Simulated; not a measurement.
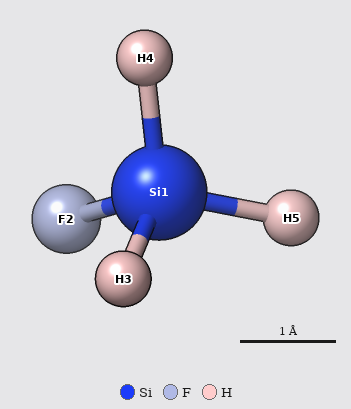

Fig. 1: The input geometry (ball-and-stick view, seen at a tilt; atoms are numbered from 1 in the order of the input). Bond lengths as drawn: F–Si 1.60 Å and H–Si 1.48 Å.

## Geometry relaxation, with input and output: SiH3F

- system: SiH3F
- method: RKS PBE0-D4/def2-TZVP

Figures and captions count atoms from 1; the log counts them from 0 in places.

**What the program printed**
```
Functional definition: PBE0
  name "PBE0"
  cite "Adamo & Barone, J. Chem. Phys. 110, 6158 (1999) doi:10.1063/1.478522"
  cite "Perdew, Burke & Ernzerhof, Phys. Rev. Lett. 77, 3865 (1996) doi:10.1103/PhysRevLett.77.3865"
  parent pbe
  parameter a = 0.25
  parameter kappa = 0.804
  parameter beta = 0.06672455060314922
  exchange = (1 - a)*pbe_x(kappa = kappa, mu = beta*pi^2/3) + a*exact_x
  correlation = pbe_c(beta = beta)
556 factors; their error is unknown
mean field evaluation 1: about -10638.8737 eV, gradient 3.0e1 eV
mean field evaluation 2: about -10637.2615 eV, gradient 4.6e1 eV
mean field evaluation 4: about -10640.1052 eV, gradient 4.5e-1 eV
mean field evaluation 8: about -10640.1494 eV, gradient 3.5e-3 eV
mean field -10640.14942031 eV, -391.0182790440 hartree, gradient 4.3e-5 eV, S^2 0.000000; 0 other end points of the search recorded, 0 dependent functions left out
the calculation of the forces begins
reference -10640.14944472 eV, -391.0182799412 hartree; 13, 13 occupied and 73, 73 virtual orbitals, 556 factors
relax step   1: F+E_penalty+E_count = -10640.18785714 eV  Δ(F+E_penalty+E_count) = +0.000e0 eV  max|allowed force component| = 1.017e-1 eV/Å  Δτ_max = 0.0000 Å  (20 SCF iters, accepted)
these checks for a lower state are left out or cut short: starts, cluster_reference, orbital_swaps, neighbouring_geometries, increment
556 factors; their error is unknown
mean field evaluation 16: about -10640.1496 eV, gradient 2.1e-4 eV
mean field -10640.14961417 eV, -391.0182861682 hartree, gradient 1.1e-5 eV, S^2 0.000000; 0 other end points of the search recorded, 0 dependent functions left out
the calculation of the forces begins
reference -10640.14963858 eV, -391.0182870653 hartree; 13, 13 occupied and 73, 73 virtual orbitals, 556 factors
relax step   2: F+E_penalty+E_count = -10640.18805553 eV  Δ(F+E_penalty+E_count) = -1.984e-4 eV  max|allowed force component| = 4.407e-2 eV/Å  Δτ_max = 0.0027 Å  (20 SCF iters, accepted)
these checks for a lower state are left out or cut short: starts, cluster_reference, orbital_swaps, neighbouring_geometries, increment
556 factors; their error is unknown
mean field -10640.14956083 eV, -391.0182842081 hartree, gradient 1.7e-5 eV, S^2 0.000000; 0 other end points of the search recorded, 0 dependent functions left out
the calculation of the forces begins
reference -10640.14958523 eV, -391.0182851048 hartree; 13, 13 occupied and 73, 73 virtual orbitals, 556 factors
relax step   3: F+E_penalty+E_count = -10640.18800660 eV  Δ(F+E_penalty+E_count) = +4.893e-5 eV  max|allowed force component| = 5.050e-2 eV/Å  Δτ_max = 0.0038 Å  (25 SCF iters, rejected (line search))
these checks for a lower state are left out or cut short: starts, cluster_reference, orbital_swaps, neighbouring_geometries, increment
556 factors; their error is unknown
mean field -10640.14967698 eV, -391.0182884766 hartree, gradient 7.5e-6 eV, S^2 0.000000; 0 other end points of the search recorded, 0 dependent functions left out
the calculation of the forces begins
reference -10640.14970139 eV, -391.0182893736 hartree; 13, 13 occupied and 73, 73 virtual orbitals, 556 factors
relax step   4: F+E_penalty+E_count = -10640.18812318 eV  Δ(F+E_penalty+E_count) = -6.765e-5 eV  max|allowed force component| = 1.243e-3 eV/Å  Δτ_max = 0.0013 Å  (20 SCF iters, accepted)
556 factors; their error is unknown
mean field evaluation 32: about -10640.1059 eV, gradient 9.8e-2 eV
```

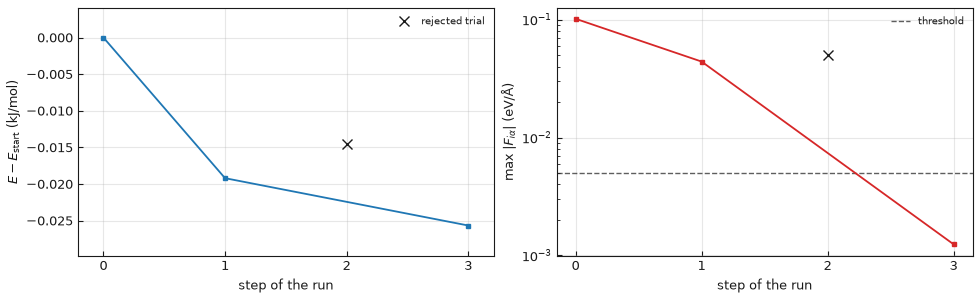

Fig. 2: Progress of the relaxation, step by step (the first geometry is step 0 here and step 1 in the log). No atom moves by more than 0.005 Å after the best rigid fit. After 3 geometry steps the energy has fallen by 0.03 kJ/mol. The largest force component goes from 0.1 to 0.0012 eV/Å. The line search rejected the trial step at point 2 (counted from 0) and went back.

```
mean field -10640.14967698 eV, -391.0182884766 hartree, gradient 7.3e-6 eV, S^2 0.000000; 1 other end points of the search recorded, 0 dependent functions left out
the calculation of the forces begins
reference -10640.14970139 eV, -391.0182893736 hartree; 13, 13 occupied and 73, 73 virtual orbitals, 556 factors
Total energy: -10640.18814759 eV, -391.0197022453 hartree
Atom 0 at     0.062387     0.075864     2.042572 Å, force     0.000421     0.000395    -0.001120 eV/Å
Atom 1 at     1.032469     0.727727     0.950004 Å, force    -0.000343    -0.000301     0.000747 eV/Å
Atom 2 at    -0.109759    -1.359128     1.715937 Å, force    -0.000536    -0.000463    -0.000502 eV/Å
Atom 3 at    -1.239170     0.782116     1.990646 Å, force    -0.000655    -0.000125    -0.000369 eV/Å
Atom 4 at     0.688431     0.234962     3.376039 Å, force     0.001114     0.000493     0.001243 eV/Å
Dipole moment:    -0.160250    -0.107675     0.180448 e Å
```

**Trajectory as extended XYZ (Å, eV, eV/Å), 4 frames, from step=1 to step=4**
```
5
Properties=species:S:1:pos:R:3:forces:R:3 step=1 energy=-10640.18786
Si    0.0595    0.0744    2.0431    0.1017   0.0562  -0.0518
F     1.0348    0.7283    0.9522   -0.0662  -0.0388   0.0459
H    -0.1102   -1.3601    1.7154   -0.0079  -0.0068  -0.0009
H    -1.2405    0.7823    1.9906   -0.0099  -0.0008  -0.0014
H     0.6908    0.2365    3.3739   -0.0176  -0.0097   0.0081
5
Properties=species:S:1:pos:R:3:forces:R:3 step=2 energy=-10640.18806
Si    0.0619    0.0755    2.0434    0.0429   0.0280  -0.0441
F     1.0336    0.7282    0.9501   -0.0385  -0.0250   0.0393
H    -0.1109   -1.3590    1.7155    0.0023  -0.0042   0.0018
H    -1.2397    0.7811    1.9902   -0.0023   0.0041   0.0022
H     0.6895    0.2357    3.3760   -0.0044  -0.0029   0.0008
5
Properties=species:S:1:pos:R:3:forces:R:3 step=3 energy=-10640.18801 accepted=F
Si    0.0619    0.0755    2.0432   -0.0216  -0.0145   0.0244
F     1.0308    0.7266    0.9521    0.0447   0.0301  -0.0505
H    -0.1092   -1.3585    1.7151   -0.0066  -0.0163   0.0029
H    -1.2384    0.7824    1.9898   -0.0168   0.0029   0.0054
H     0.6893    0.2355    3.3751    0.0003  -0.0021   0.0178
5
Properties=species:S:1:pos:R:3:forces:R:3 step=4 energy=-10640.18812
Si    0.0624    0.0759    2.0426    0.0004   0.0004  -0.0011
F     1.0325    0.7277    0.9500   -0.0003  -0.0003   0.0007
H    -0.1098   -1.3591    1.7159   -0.0005  -0.0005  -0.0005
H    -1.2392    0.7821    1.9906   -0.0007  -0.0001  -0.0004
H     0.6884    0.2350    3.3760    0.0011   0.0005   0.0012
```

The run was set up as follows.

**Input**
```yaml
crystal:
  periodic: [false, false, false]
  atoms:
    - {symbol: Si, position_ang: [0.059454, 0.074431, 2.043145]}
    - {symbol: F, position_ang: [1.034756, 0.728317, 0.952216]}
    - {symbol: H, position_ang: [-0.110155, -1.360077, 1.715393]}
    - {symbol: H, position_ang: [-1.240538, 0.782323, 1.990553]}
    - {symbol: H, position_ang: [0.690841, 0.236547, 3.373890]}
basis:
  gaussian: {orbitals: def2-TZVP}
hamiltonian: {xc: pbe0, dispersion: d4}
relax: {f_tol: 0.005, max_steps: 200}
```

Launched with:
```bash
dft run in.yaml --threads 4 --pin off --events-out ev --progress --plain --max-ram 9574MiB
```

**Key numbers**

| quantity | value |
| --- | --- |
| outcome | converged |
| total energy | −10640.1881 eV |
| mean-field energy | −10640.1497 eV |
| dispersion energy | −0.0384 eV |
| SCF solution under orbital rotations | stable |
| largest force (length of the vector) at the end | 0.002 eV/Å |
| dipole moment | 1.27 D |
| hardware | 4 threads of Arm Neoverse V2, 23 GiB of memory available, shared host |
| wall time | 1.7 s (CPU time 5.7 s) |
| peak memory | 0.48 GiB |
